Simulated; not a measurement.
# LuBeSi4: one candidate of a structure search

Aim: relax a trial structure of LuBeSi4 and see where it ends.

Program: an electronic-structure code. Level of theory: DFT PBE, scalar-relativistic, plane waves, PAW. These are calculated values, not measurements.

### 1 The system as given

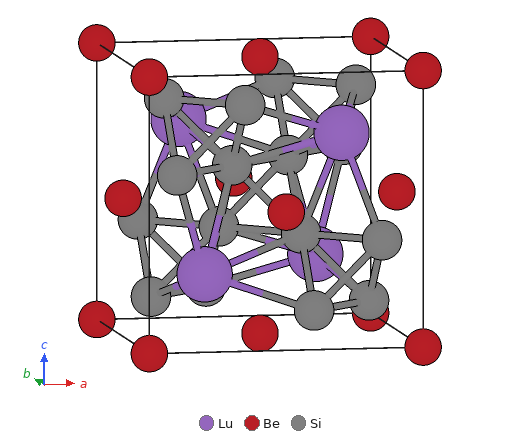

Start, viewed slightly off an axis; lutetium purple, beryllium red, silicon grey. Atoms on the faces are drawn again on the opposite ones. The cell drawn here is the conventional one.

As a file:

```
Lu Be Si
1.0
     0.00000    3.49308    3.49308
     3.49308    0.00000    3.49308
     3.49308    3.49308    0.00000
Lu Be Si
1 1 4
Direct
  0.75000 0.75000 0.75000
  0.00000 0.00000 0.00000
  0.37410 0.87770 0.37410
  0.37410 0.37410 0.87770
  0.37410 0.37410 0.37410
  0.87770 0.37410 0.37410
```

The cell is invented: species swapped into a database cell of DyCu4Pd (F-43m, No. 216), with Lu on the Dy sites, Si on the Cu sites and Be on the Pd sites. Its size is a rough estimate.

### 2 Probe: one point on a coarse mesh

Input file input.yaml:

```yaml
crystal:
  lattice:
    - [0.0, 3.49308284, 3.49308284]
    - [3.49308284, 0.0, 3.49308284]
    - [3.49308284, 3.49308284, 0.0]
  atoms:
    - { symbol: Lu, position: [0.75, 0.75, 0.75] }
    - { symbol: Be, position: [0.0, 0.0, 0.0] }
    - { symbol: Si, position: [0.37410041, 0.87769878, 0.37410041] }
    - { symbol: Si, position: [0.37410041, 0.37410041, 0.87769878] }
    - { symbol: Si, position: [0.37410041, 0.37410041, 0.37410041] }
    - { symbol: Si, position: [0.87769878, 0.37410041, 0.37410041] }
basis:
  ecutwfc: 420
kpoints:
  mp_grid: { grid: [4, 4, 4] }
hamiltonian:
  xc: pbe
scf:
  occupations: { method: gaussian, width: 0.1 }
  lower_state_search: "off"
output:
  forces: true
  stress: true
  eigenvalues: true
```

On the command line:

```console
dft run input.yaml --threads 1 --pin off --max-ram 2560MiB --backend cpu --events-out ev --progress --plain --runs-dir out
```

Output, shortened:

```text
Warning: RAYON_NUM_THREADS=1 ignored (pool sized by the plan → 1); use --threads N
[...]
Pseudopotentials: kind: paw
Pseudopotential: Lu, paw, valence charge 25, recommended cutoff 420 eV (normal), Lu.paw
Pseudopotential: Be, paw, valence charge 2, recommended cutoff 420 eV (normal), Be.paw
Pseudopotential: Si, paw, valence charge 4, recommended cutoff 420 eV (normal), Si.paw
Functional definition: PBE
[...]
Crystal: 6 atoms, lattice volume = 85.243 Å³
Basis set: ecut = 420 eV, 1687 PW (Γ), exchange–correlation on 72×72×72 points (8 copies of the dense FFT grid, shifted against one another)
Bands: 28, of which v1, the nominal top of the filled ones, is band 22 counted from 1 (21 counted from 0)
Symmetry: 24 space group operations
Space group: F-43m (ITA 216), of the structure as read, at distance tolerance 4.4e-5 Å
k-points: 8 of 64 (time reversal used)
[...]
SCF iter   1: F=—  HF=-17367.412839 eV  |F-HF|=—  |Δ(HF+E_count)|=         —  Δρ=7.19e-3  dr2=8.06e-2  ethr=1.77e-3  ⟨swp⟩=7.8  Hψ=1314  notcnv=0
[...]
SCF iter   7: F=-17367.388646 eV  HF=-17367.388646 eV  |F-HF|=1.61e-8  |Δ(HF+E_count)|=   8.63e-7  Δρ=9.39e-6  dr2=6.11e-8  ethr=2.33e-10  ⟨swp⟩=9.4  Hψ=1386  notcnv=0
[...]
SCF converged after 7 iterations
Free energy (F): -17367.388646 eV
[...]
E sigma→0 (E₀):  -17367.383475 eV
Entropy (-TS):   -0.010343 eV (-1.724 meV/atom)
Fermi energy:    13.209603 eV
[...]
--- Forces (eV/Å), atoms counted from 1 ---
  atom   1  Lu    -0.00000000    -0.00000000     0.00000000
  atom   2  Be    -0.00000000     0.00000000     0.00000000
  atom   3  Si     0.08434155    -0.08434155     0.08434155
  atom   4  Si     0.08434155     0.08434155    -0.08434155
  atom   5  Si    -0.08434155    -0.08434155    -0.08434155
  atom   6  Si    -0.08434155     0.08434155     0.08434155
[...]
--- Stress (GPa, compression-positive) ---
        6.463349       0.000000      -0.000000
       -0.000000       6.463349       0.000000
        0.000000       0.000000       6.463349
  P = ⅓ Tr σ = 6.4633 GPa (64.633 kbar)
--- Band table (eV; the first three rows and the last of 8) ---
  k-point 0: bands = ["-42.6079", "-13.4119", "-13.4119", "-13.4119", "-1.0578", "5.3201", "7.1286", "7.1286", "7.1286", "7.9445", "7.9445", "7.9445", "8.4613", "8.4661", "8.4661", "8.4661", "8.7028", "8.7028", "8.7028", "9.6573", "9.6573", "10.5626", "13.8280", "13.8280", "13.8280", [...]
[...]
```

It took 1.3 s on 1 thread of Intel Xeon 6975P-C (Granite Rapids), shared host; peak memory 0.37 GiB.

The probe gives pressure 6.5 GPa, largest force 0.15 eV/Å, gap on this mesh none (metal). A cheap, loose relaxation comes first.

### 3 Coarse relaxation

input.yaml: that of step 2 with these lines changed.

```diff
@@ -25 +25,6 @@
   eigenvalues: true
+relax:
+  adjacent_minimum: "off"
+  f_tol: 0.04
+  max_steps: 70
+  cell: { stress_tol: 0.4 }
```

On the command line:

```console
dft run input.yaml --threads 1 --pin off --max-ram 2560MiB --backend cpu --events-out ev --progress --plain --runs-dir out
```

Output:

```text
Warning: RAYON_NUM_THREADS=1 ignored (pool sized by the plan → 1); use --threads N
Engine: dft, x86_64-unknown-linux-gnu
[... 5 set-up lines as earlier in the session ...]
  parameter kappa = 0.804
  parameter beta = 0.06672455060314922
  exchange = pbe_x(kappa = kappa, mu = beta*pi^2/3)
  correlation = pbe_c(beta = beta)
Crystal: 6 atoms, lattice volume = 85.243 Å³
Basis set: ecut = 420 eV, 1687 PW (Γ), exchange–correlation on 72×72×72 points (8 copies of the dense FFT grid, shifted against one another)
Bands: 28, of which v1, the nominal top of the filled ones, is band 22 counted from 1 (21 counted from 0)
[... 2 set-up lines as earlier in the session ...]
k-points: 8 of 64 (time reversal used)
Non-local potential: Lu, projectors of the file, l = 0: 3, l = 1: 2, l = 2: 2, l = 3: 3
Non-local potential: Be, projectors of the file, l = 0: 2, l = 1: 2, l = 2: 1
Non-local potential: Si, projectors of the file, l = 0: 2, l = 1: 2, l = 2: 2
PAW form: soft (Blöchl's): semilocal exchange-correlation on the pseudo side does not see the compensation charge
PAW one-centre angular grid: Lu, 590 points (default); XC on 64 Gauss nodes
PAW one-centre angular grid: Be, 110 points (default); XC on 64 Gauss nodes
PAW one-centre angular grid: Si, 110 points (default); XC on 64 Gauss nodes
Initial density: superposition of atomic densities (neutral atoms: chi_scale 0, normalization atom), corrected by the library's trained network
Initial wavefunctions: pseudopotential atomic-orbital guess
Functional: x = pbe(κ = 0.804, μ = 0.2195149727645171), c = pbe(β = 0.06672455060314922)
SCF iter   1: F=—  HF=-17367.412833 eV  |F-HF|=—  |Δ(HF+E_count)|=         —  Δρ=7.19e-3  dr2=8.06e-2  ethr=1.77e-3  ⟨swp⟩=7.8  Hψ=1314  notcnv=0
preconditioner: auto → none  [insulator: Δε(μ)=0.199 eV  Ē_g=7.677 eV  σ=0.100 eV  W_gap=0.84  n_scr=14 (ndim 8)  ℏωp=23.8 eV  f_vac=0.000  D(μ)=2.20/eV (n_scr^D=14)  ε∞_Penn≈10.6]
SCF iter   2: F=—  HF=-17367.398151 eV  |F-HF|=—  |Δ(HF+E_count)|=   1.47e-2  Δρ=4.66e-3  dr2=2.94e-2  ethr=1.88e-4  ⟨swp⟩=3.1  Hψ=517  notcnv=0  defer=10
SCF iter   3: F=—  HF=-17367.389903 eV  |F-HF|=—  |Δ(HF+E_count)|=   8.25e-3  Δρ=1.86e-3  dr2=3.20e-3  ethr=6.85e-5  ⟨swp⟩=2.1  Hψ=415  notcnv=0  defer=10
SCF iter   4: F=—  HF=-17367.388732 eV  |F-HF|=—  |Δ(HF+E_count)|=   1.17e-3  Δρ=7.50e-4  dr2=4.21e-4  ethr=7.44e-6  ⟨swp⟩=2.0  Hψ=430  notcnv=0  defer=7
SCF iter   5: F=—  HF=-17367.388667 eV  |F-HF|=—  |Δ(HF+E_count)|=   6.53e-5  Δρ=2.11e-4  dr2=2.06e-5  ethr=9.80e-7  ⟨swp⟩=2.1  Hψ=332  notcnv=0  defer=7
SCF iter   6: F=—  HF=-17367.388646 eV  |F-HF|=—  |Δ(HF+E_count)|=   2.15e-5  Δρ=6.70e-5  dr2=1.96e-6  ethr=4.78e-8  ⟨swp⟩=2.4  Hψ=374  notcnv=0  defer=7
SCF iter   7: F=-17367.388646 eV  HF=-17367.388646 eV  |F-HF|=1.63e-8  |Δ(HF+E_count)|=   8.64e-7  Δρ=9.40e-6  dr2=6.14e-8  ethr=2.33e-10  ⟨swp⟩=9.2  Hψ=1388  notcnv=0
SCF 1 converged in 7 iterations: F = -17367.388646 eV  dr2 = 6.14e-8
relax step   1: F+E_penalty+E_count = -17367.38864637 eV  Δ(F+E_penalty+E_count) = +0.000e0 eV  max|allowed force component| = 8.434e-2 eV/Å  Δτ_max = 0.0000 Å  P = +6.463 GPa  Ω = 85.243 Å³  (7 SCF iters, dr2 threshold 1.00e-7 eV, accepted)
Crystal: 6 atoms, lattice volume = 89.372 Å³
Basis set: ecut = 420 eV, 1807 PW (Γ), exchange–correlation on 72×72×72 points (8 copies of the dense FFT grid, shifted against one another)
Initial density: handed on by an earlier stage of this run
Initial wavefunctions: those handed on with the density
iter 1 solved again at ethr=1.98e-5 eV; its pass at ethr=3.10e-3 eV (dr2=8.52e-3 eV) is discarded
SCF iter   1: F=—  HF=-17367.484591 eV  |F-HF|=—  |Δ(HF+E_count)|=         —  Δρ=2.67e-3  dr2=8.74e-3  ethr=1.98e-5  ⟨swp⟩=2.1  Hψ=1647  notcnv=0
preconditioner: auto → none  [insulator: Δε(μ)=0.161 eV  Ē_g=7.442 eV  σ=0.100 eV  W_gap=0.74  n_scr=14 (ndim 8)  ℏωp=23.2 eV  f_vac=0.000  D(μ)=2.77/eV (n_scr^D=14)  ε∞_Penn≈10.8]
SCF iter   2: F=—  HF=-17367.481060 eV  |F-HF|=—  |Δ(HF+E_count)|=   3.53e-3  Δρ=7.11e-4  dr2=6.27e-4  ethr=1.98e-5  ⟨swp⟩=2.9  Hψ=470  notcnv=0
SCF iter   3: F=—  HF=-17367.480659 eV  |F-HF|=—  |Δ(HF+E_count)|=   4.01e-4  Δρ=5.33e-4  dr2=1.68e-4  ethr=1.46e-6  ⟨swp⟩=3.2  Hψ=524  notcnv=0
SCF iter   4: F=—  HF=-17367.480592 eV  |F-HF|=—  |Δ(HF+E_count)|=   6.72e-5  Δρ=2.69e-4  dr2=1.38e-4  ethr=3.92e-7  ⟨swp⟩=3.0  Hψ=502  notcnv=0
SCF iter   5: F=—  HF=-17367.480536 eV  |F-HF|=—  |Δ(HF+E_count)|=   5.60e-5  Δρ=6.27e-5  dr2=3.52e-6  ethr=3.20e-7  ⟨swp⟩=2.8  Hψ=465  notcnv=0
SCF iter   6: F=-17367.480534 eV  HF=-17367.480534 eV  |F-HF|=2.03e-7  |Δ(HF+E_count)|=   1.80e-6  Δρ=2.38e-5  dr2=5.15e-7  ethr=1.40e-9  ⟨swp⟩=10.8  Hψ=1585  notcnv=0
SCF 2 converged in 6 iterations: F = -17367.480534 eV  dr2 = 5.15e-7
relax step   2: F+E_penalty+E_count = -17367.48053376 eV  Δ(F+E_penalty+E_count) = -9.189e-2 eV  max|allowed force component| = 1.461e-2 eV/Å  Δτ_max = 0.0042 Å  P = +0.882 GPa  Ω = 89.372 Å³  energy of the carried Pulay correction = -9.984e-4 eV  (6 SCF iters, dr2 threshold 6.00e-7 eV, accepted)
Crystal: 6 atoms, lattice volume = 90.062 Å³
iter 1 solved again at ethr=5.63e-7 eV; its pass at ethr=3.10e-3 eV (dr2=2.42e-4 eV) is discarded
SCF iter   1: F=—  HF=-17367.482612 eV  |F-HF|=—  |Δ(HF+E_count)|=         —  Δρ=4.21e-4  dr2=2.43e-4  ethr=5.63e-7  ⟨swp⟩=3.0  Hψ=1516  notcnv=0
preconditioner: auto → none  [insulator: Δε(μ)=0.151 eV  Ē_g=7.408 eV  σ=0.100 eV  W_gap=0.71  n_scr=14 (ndim 8)  ℏωp=23.1 eV  f_vac=0.000  D(μ)=2.94/eV (n_scr^D=14)  ε∞_Penn≈10.8]
SCF iter   2: F=—  HF=-17367.482505 eV  |F-HF|=—  |Δ(HF+E_count)|=   1.07e-4  Δρ=1.26e-4  dr2=2.03e-5  ethr=5.63e-7  ⟨swp⟩=2.2  Hψ=405  notcnv=0
SCF iter   3: F=—  HF=-17367.482494 eV  |F-HF|=—  |Δ(HF+E_count)|=   1.11e-5  Δρ=6.92e-5  dr2=3.11e-6  ethr=4.72e-8  ⟨swp⟩=2.8  Hψ=452  notcnv=0
SCF iter   4: F=—  HF=-17367.482492 eV  |F-HF|=—  |Δ(HF+E_count)|=   1.81e-6  Δρ=2.52e-5  dr2=8.81e-7  ethr=1.40e-9  ⟨swp⟩=9.9  Hψ=1493  notcnv=0
SCF iter   5: F=-17367.482492 eV  HF=-17367.482492 eV  |F-HF|=1.48e-7  |Δ(HF+E_count)|=   3.90e-7  Δρ=8.89e-6  dr2=7.17e-8  ethr=1.40e-9  ⟨swp⟩=8.6  Hψ=1320  notcnv=0
SCF 3 converged in 5 iterations: F = -17367.482492 eV  dr2 = 7.17e-8
relax step   3: F+E_penalty+E_count = -17367.48249179 eV  Δ(F+E_penalty+E_count) = -1.958e-3 eV  max|allowed force component| = 4.244e-3 eV/Å  Δτ_max = 0.0008 Å  P = +0.084 GPa  Ω = 90.062 Å³  energy of the carried Pulay correction = -1.161e-3 eV  (5 SCF iters, dr2 threshold 6.00e-7 eV, accepted)
Initial wavefunctions: pseudopotential atomic-orbital guess (no wavefunctions were taken with the density)
iter 1 solved again at ethr=8.24e-8 eV; its pass at ethr=3.10e-3 eV (dr2=3.54e-5 eV) is discarded
SCF iter   1: F=—  HF=-17367.484025 eV  |F-HF|=—  |Δ(HF+E_count)|=         —  Δρ=9.29e-5  dr2=5.27e-7  ethr=8.24e-8  ⟨swp⟩=4.4  Hψ=2234  notcnv=0
preconditioner: auto → none  [insulator: Δε(μ)=0.151 eV  Ē_g=7.408 eV  σ=0.100 eV  W_gap=0.71  n_scr=14 (ndim 8)  ℏωp=23.1 eV  f_vac=0.000  D(μ)=2.95/eV (n_scr^D=14)  ε∞_Penn≈10.8]
SCF iter   2: F=—  HF=-17367.484024 eV  |F-HF|=—  |Δ(HF+E_count)|=   1.12e-6  Δρ=5.05e-5  dr2=3.79e-7  ethr=1.22e-9  ⟨swp⟩=3.1  Hψ=506  notcnv=0
SCF iter   3: F=—  HF=-17367.484025 eV  |F-HF|=—  |Δ(HF+E_count)|=   1.79e-6  Δρ=3.11e-5  dr2=9.73e-8  ethr=8.81e-10  ⟨swp⟩=2.9  Hψ=436  notcnv=0
SCF iter   4: F=—  HF=-17367.484027 eV  |F-HF|=—  |Δ(HF+E_count)|=   1.07e-6  Δρ=1.55e-5  dr2=2.56e-8  ethr=2.26e-10  ⟨swp⟩=2.2  Hψ=418  notcnv=0
SCF iter   5: F=-17367.484027 eV  HF=-17367.484027 eV  |F-HF|=5.74e-8  |Δ(HF+E_count)|=   2.99e-7  Δρ=6.22e-6  dr2=2.41e-9  ethr=8.93e-12  ⟨swp⟩=6.8  Hψ=1394  notcnv=0
SCF 4 converged in 5 iterations: F = -17367.484027 eV  dr2 = 2.41e-9
relax step   4: F+E_penalty+E_count = -17367.48402692 eV  Δ(F+E_penalty+E_count) = -1.535e-3 eV  max|allowed force component| = 4.373e-3 eV/Å  Δτ_max = 0.0000 Å  P = +0.106 GPa  Ω = 90.062 Å³  stress off target by 1.06e-1 GPa  SCF on the basis re-selected at this cell (its energy is not comparable with the rows above)  (5 SCF iters)
basis re-selected at this cell: Δ(F+E_penalty+E_count) = -1.535e-3 eV, ΔP = +0.022 GPa vs the last step (what re-selecting the basis moved, of the pressure what is left beyond the Pulay correction that the steps carried, after the strain that the cell walked since its last selection, with what the two solves' SCF thresholds leave and, on support functions, any second-order correction that the steps lacked; it is no measure of the basis error at this ecutwfc). This SCF's stress stands 1.06e-1 GPa from its target on what of the cell is left free (relax.cell.stress_tol is 4.00e-1 GPa) and its largest allowed force component is 4.37e-3 eV/Å (relax.f_tol is 4.00e-2 eV/Å): within both
SCF converged after 5 iterations
Free energy (F): -17367.484027 eV
Harris-Foulkes:  -17367.484027 eV  (|F-HF|=5.74e-8)
Internal energy: -17367.469297 eV  (E = F + TS)
E sigma→0 (E₀):  -17367.476662 eV
Entropy (-TS):   -0.014730 eV (-2.455 meV/atom)
Fermi energy:    12.400200 eV
--- Per-component energies (eV) ---
  E_band       = 76.782208
  E_kinetic    = 610.773175
  E_local      = -8056.599195  (includes V_loc(G=0)·N_el)
  E_nonlocal   = 678.265111
  E_hartree    = 3487.444656
  E_xc         = -464.279658
  E_vxc        = -473.836684  (∫ρ·V_xc dr)
  E_paw        = -9482.666959  (= ΣΔE_a)
  E_vpaw       = 343.290856  (= ΣTr[D̂ρ^β])
  E_aug_tail   = 0.000068  (compensation charges beyond the density's cutoff)
  E_ewald      = -4140.406496
  E_smearing   = -0.014730  (= −TS)
  E_closure    = 0.000000  (closes the sum)
  Σ components = -17367.484027   (vs F -17367.484027, Δ=0.00e0)
--- Forces (eV/Å), atoms counted from 1 ---
  atom   1  Lu    -0.00000000    -0.00000000    -0.00000000
  atom   2  Be     0.00000000     0.00000000     0.00000000
  atom   3  Si     0.00437348    -0.00437348     0.00437348
  atom   4  Si     0.00437348     0.00437348    -0.00437348
  atom   5  Si    -0.00437348    -0.00437348    -0.00437348
  atom   6  Si    -0.00437348     0.00437348     0.00437348
  max |Σ_I F_I| component: 4.22e-16 eV/Å
--- Stress (GPa, compression-positive) ---
        0.105569       0.000000       0.000000
        0.000000       0.105569       0.000000
        0.000000      -0.000000       0.105569
  P = ⅓ Tr σ = 0.1056 GPa (1.056 kbar)
--- Band table (eV; the first three rows and the last of 8) ---
  k-point 0: bands = ["-43.5623", "-14.3327", "-14.3327", "-14.3327", "-1.4439", "4.8223", "6.4512", "6.4512", "6.4512", "7.2314", "7.2314", "7.2314", "7.5486", "7.5486", "7.5486", "7.5488", "7.8001", "7.8001", "7.8001", "9.0166", "9.0166", "9.8124", "13.0390", "13.0390", "13.0390", "16.9768", "17.8418", "17.8418"]
  k-point 1: bands = ["-43.5622", "-14.3427", "-14.3339", "-14.3339", "-0.9590", "3.1289", "5.8531", "5.8824", "5.8824", "7.4402", "7.4402", "7.5082", "7.5490", "7.5490", "7.5491", "7.5658", "7.9086", "7.9086", "9.3766", "9.8878", "9.8878", "11.3825", "12.2354", "13.4579", "13.4579", "16.1500", "16.1500", "17.1468"]
  k-point 2: bands = ["-43.5622", "-14.3527", "-14.3352", "-14.3352", "-0.0927", "1.5764", "5.5280", "5.5280", "5.5341", "7.4464", "7.4464", "7.5336", "7.5336", "7.5368", "7.5496", "7.5717", "8.1507", "8.1507", "10.3746", "11.0165", "11.0165", "11.9615", "13.0488", "13.0488", "14.1644", "15.6485", "15.6485", "15.6840"]
  k-point 7: bands = ["-43.5622", "-14.3472", "-14.3437", "-14.3401", "0.7863", "1.0276", "4.0390", "4.2829", "7.3996", "7.4823", "7.5300", "7.5302", "7.5304", "7.5351", "7.5569", "8.0736", "8.3724", "8.4401", "8.9524", "11.6127", "12.3301", "12.7745", "13.0315", "13.1058", "14.7448", "15.4610", "15.9872", "16.5190"]
--- Relaxed structure (3 steps of the walk, 3 accepted, 1 SCFs on fresh bases) ---
  F+E_penalty+E_count = -17367.48402692 eV   max|allowed force component| = 4.373e-3 eV/Å   (the final SCF, on the basis selected at the relaxed cell)
  cell:  # Å, volume = 90.0622 Å³
    - [3.2482996709709386e-34, 3.55771260500347, 3.55771260500347]
    - [3.55771260500347, 7.83214412087662e-34, 3.55771260500347]
    - [3.55771260500347, 3.55771260500347, 9.933985084446052e-34]
  atoms:
    - { symbol: Lu, position: [0.7499999999999999, 0.7499999999999999, 0.7499999999999999] }
    - { symbol: Be, position: [2.3279117333788348e-20, -5.431725112833573e-20, -1.5519066897271632e-20] }
    - { symbol: Si, position: [0.37369005213077405, 0.8789298436076773, 0.3736900521307741] }
    - { symbol: Si, position: [0.37369005213077405, 0.37369005213077405, 0.8789298436076773] }
    - { symbol: Si, position: [0.37369005213077405, 0.37369005213077405, 0.37369005213077405] }
    - { symbol: Si, position: [0.8789298436076773, 0.37369005213077405, 0.3736900521307741] }
```

Wall time 5.8 s (1 thread of Intel Xeon 6975P-C (Granite Rapids), shared host); peak memory 0.4 GiB.

Relaxation path:

| step | E - E(step 1) (eV/cell) | largest force component (eV/Å) | pressure (GPa) | volume (Å³) |
| --- | --- | --- | --- | --- |
| 1 | 0.0000 | 0.0843 | 6.46 | 85.24 |
| 2 | -0.0919 | 0.0146 | 0.88 | 89.37 |
| 3 | -0.0938 | 0.0042 | 0.08 | 90.06 |
| 4 | -0.0954 | 0.0044 | 0.11 | 90.06 |

Step 1 is the start. Step 4 repeats the geometry before it on a plane-wave basis chosen anew for that cell, so its energy need not be comparable with the rows above.

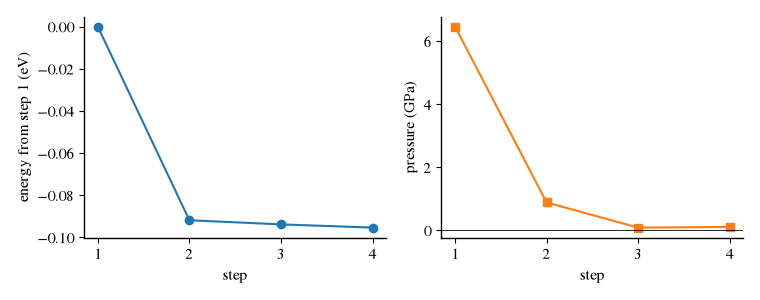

Energy and pressure along the relaxation.

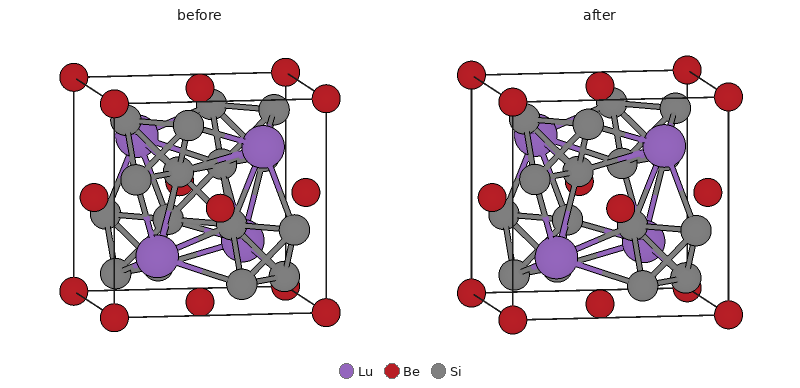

The structure before (left) and after (right) the relaxation, drawn at the same scale.

Lengths and angles in the start's conventional setting:

|  | before | after | change |
| --- | --- | --- | --- |
| a (Å) | 6.986 | 7.115 | +1.9 % |
| b (Å) | 6.986 | 7.115 | +1.9 % |
| c (Å) | 6.986 | 7.115 | +1.9 % |
| volume (Å³/atom) | 14.21 | 15.01 | +5.7 % |
| shortest distance (Å) | 2.452 | 2.489 | +1.5 % |
| space group (0.01 Å) | F-43m | F-43m | same |

The run keeps the 24 symmetry operations of the start, so it could not have lowered the symmetry.

[end of part 1 of 2]
